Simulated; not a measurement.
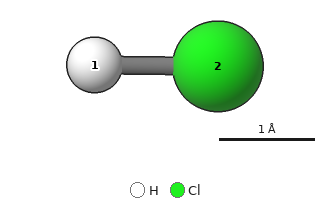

The starting structure (ball-and-stick view, seen at an oblique angle; atoms are numbered from 1 in the order of the input).

## Geometry relaxation, with input and output: HCl

- system: HCl
- method: RKS PBE0-D4/def2-TZVP

Figures and captions count atoms from 1; the log counts them from 0 in places.

What the program printed:
```
Functional definition: PBE0
  name "PBE0"
  cite "Adamo & Barone, J. Chem. Phys. 110, 6158 (1999) doi:10.1063/1.478522"
  cite "Perdew, Burke & Ernzerhof, Phys. Rev. Lett. 77, 3865 (1996) doi:10.1103/PhysRevLett.77.3865"
  parent pbe
  parameter a = 0.25
  parameter kappa = 0.804
  parameter beta = 0.06672455060314922
  exchange = (1 - a)*pbe_x(kappa = kappa, mu = beta*pi^2/3) + a*exact_x
  correlation = pbe_c(beta = beta)
312 factors; their error is unknown
mean field evaluation 1: about -12535.0495 eV, gradient 9.4e0 eV
mean field evaluation 2: about -12535.1258 eV, gradient 8.8e0 eV
mean field evaluation 4: about -12535.2702 eV, gradient 2.3e-1 eV
mean field evaluation 8: about -12535.3089 eV, gradient 6.1e-4 eV
mean field -12535.30885635 eV, -460.6641037334 hartree, gradient 4.3e-5 eV, S^2 0.000000; 0 other end points of the search recorded, 0 dependent functions left out
the calculation of the forces begins
reference -12535.30887181 eV, -460.6641043016 hartree; 9, 9 occupied and 34, 34 virtual orbitals, 312 factors
relax step   1: F+E_penalty+E_count = -12535.31345141 eV  Δ(F+E_penalty+E_count) = +0.000e0 eV  max|allowed force component| = 5.245e-1 eV/Å  Δτ_max = 0.0000 Å  (20 SCF iters, accepted)
these checks for a lower state are left out or cut short: starts, cluster_reference, orbital_swaps, neighbouring_geometries, increment
312 factors; their error is unknown
mean field evaluation 16: about -12535.3152 eV, gradient 9.2e-6 eV
mean field -12535.31523998 eV, -460.6643383273 hartree, gradient 9.5e-6 eV, S^2 0.000000; 0 other end points of the search recorded, 0 dependent functions left out
the calculation of the forces begins
reference -12535.31525537 eV, -460.6643388929 hartree; 9, 9 occupied and 34, 34 virtual orbitals, 312 factors
relax step   2: F+E_penalty+E_count = -12535.31982475 eV  Δ(F+E_penalty+E_count) = -6.373e-3 eV  max|allowed force component| = 2.147e-1 eV/Å  Δτ_max = 0.0067 Å  (25 SCF iters, accepted)
these checks for a lower state are left out or cut short: starts, cluster_reference, orbital_swaps, neighbouring_geometries, increment
312 factors; their error is unknown
mean field -12535.31645704 eV, -460.6643830537 hartree, gradient 1.0e-5 eV, S^2 0.000000; 0 other end points of the search recorded, 0 dependent functions left out
the calculation of the forces begins
reference -12535.31647239 eV, -460.6643836175 hartree; 9, 9 occupied and 34, 34 virtual orbitals, 312 factors
relax step   3: F+E_penalty+E_count = -12535.32103470 eV  Δ(F+E_penalty+E_count) = -1.210e-3 eV  max|allowed force component| = 7.967e-3 eV/Å  Δτ_max = 0.0045 Å  (25 SCF iters, accepted)
these checks for a lower state are left out or cut short: starts, cluster_reference, orbital_swaps, neighbouring_geometries, increment
312 factors; their error is unknown
mean field evaluation 32: about -12535.3165 eV, gradient 2.6e-5 eV
mean field -12535.31645821 eV, -460.6643830964 hartree, gradient 2.6e-5 eV, S^2 0.000000; 0 other end points of the search recorded, 0 dependent functions left out
the calculation of the forces begins
reference -12535.31647355 eV, -460.6643836603 hartree; 9, 9 occupied and 34, 34 virtual orbitals, 312 factors
relax step   4: F+E_penalty+E_count = -12535.32103619 eV  Δ(F+E_penalty+E_count) = -1.485e-6 eV  max|allowed force component| = 2.248e-3 eV/Å  Δτ_max = 0.0002 Å  (16 SCF iters, accepted)
```

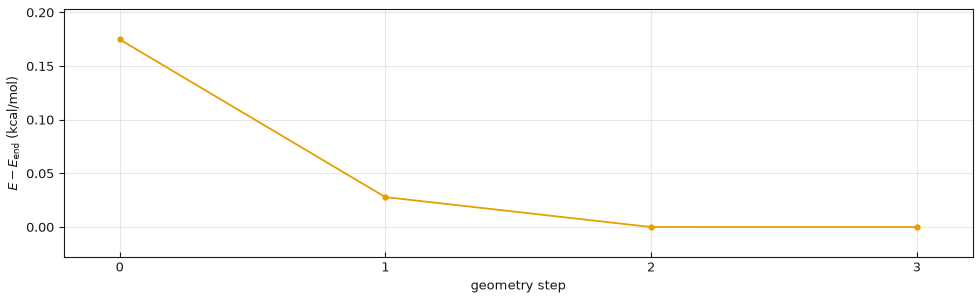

Progress of the relaxation, step by step (the first geometry is step 0 here and step 1 in the log). The largest moves after the best rigid fit, 0.011 Å, are those of H1 and Cl2. Largest moves by element: Cl 0.011 Å, H 0.011 Å. Among the contacts that change: H1–Cl2 1.301 → 1.279 Å. Over 3 geometry steps the energy falls by 0.17 kcal/mol. The largest force component goes from 0.52 to 0.0022 eV/Å. (Atoms are counted from 1 in the order of the input.)

```
312 factors; their error is unknown
mean field -12535.31645821 eV, -460.6643830964 hartree, gradient 2.6e-5 eV, S^2 0.000000; 1 other end points of the search recorded, 0 dependent functions left out
the calculation of the forces begins
reference -12535.31647355 eV, -460.6643836603 hartree; 9, 9 occupied and 34, 34 virtual orbitals, 312 factors
Total energy: -12535.32105153 eV, -460.6645518980 hartree
Atom 0 at    -0.860042    -0.808466    -1.013828 Å, force    -0.002248     0.001585     0.000875 eV/Å
Atom 1 at    -1.856269    -0.106276    -0.626278 Å, force     0.002248    -0.001585    -0.000875 eV/Å
Dipole moment:     0.204575    -0.144194    -0.079583 e Å
```

Trajectory as extended XYZ (Å, eV, eV/Å), 4 frames, from step=1 to step=4:
```
2
Properties=species:S:1:pos:R:3:forces:R:3 step=1 energy=-12535.31345
H    -0.8515   -0.8145   -1.0172   -0.5245   0.3697   0.2040
Cl   -1.8648   -0.1002   -0.6229    0.5245  -0.3697  -0.2040
2
Properties=species:S:1:pos:R:3:forces:R:3 step=2 energy=-12535.31983
H    -0.8567   -0.8108   -1.0151   -0.2147   0.1514   0.0835
Cl   -1.8596   -0.1039   -0.6250    0.2147  -0.1514  -0.0835
2
Properties=species:S:1:pos:R:3:forces:R:3 step=3 energy=-12535.32104
H    -0.8602   -0.8084   -1.0138    0.0080  -0.0056  -0.0031
Cl   -1.8561   -0.1064   -0.6263   -0.0080   0.0056   0.0031
2
Properties=species:S:1:pos:R:3:forces:R:3 step=4 energy=-12535.32104
H    -0.8600   -0.8085   -1.0138   -0.0022   0.0016   0.0009
Cl   -1.8563   -0.1063   -0.6263    0.0022  -0.0016  -0.0009
```

This output came from the following input.

The input:
```yaml
crystal:
  periodic: [false, false, false]
  atoms:
    - {symbol: H, position_ang: [-0.851476, -0.814504, -1.017160]}
    - {symbol: Cl, position_ang: [-1.864835, -0.100238, -0.622946]}
basis:
  gaussian: {orbitals: def2-TZVP}
hamiltonian: {xc: pbe0, dispersion: d4}
relax: {f_tol: 0.005, max_steps: 200}
```

Run as:
```bash
dft run in.yaml --threads 4 --pin off --events-out ev --progress --plain --max-ram 9574MiB
```

Key numbers:

```json
{"quantity": "outcome", "value": "converged"}
{"quantity": "total energy", "value": "−12535.3211 eV"}
{"quantity": "mean-field energy", "value": "−12535.3165 eV"}
{"quantity": "dispersion energy", "value": "−0.0046 eV"}
{"quantity": "SCF solution under orbital rotations", "value": "stable"}
{"quantity": "largest force (length of the vector) at the end", "value": "0.003 eV/Å"}
{"quantity": "dipole moment", "value": "1.26 D"}
{"quantity": "hardware", "value": "4 threads of Arm Neoverse V1, 23 GiB of memory available, shared host"}
{"quantity": "wall time", "value": "0.7 s (CPU time 1.9 s)"}
{"quantity": "peak memory", "value": "0.42 GiB"}
```
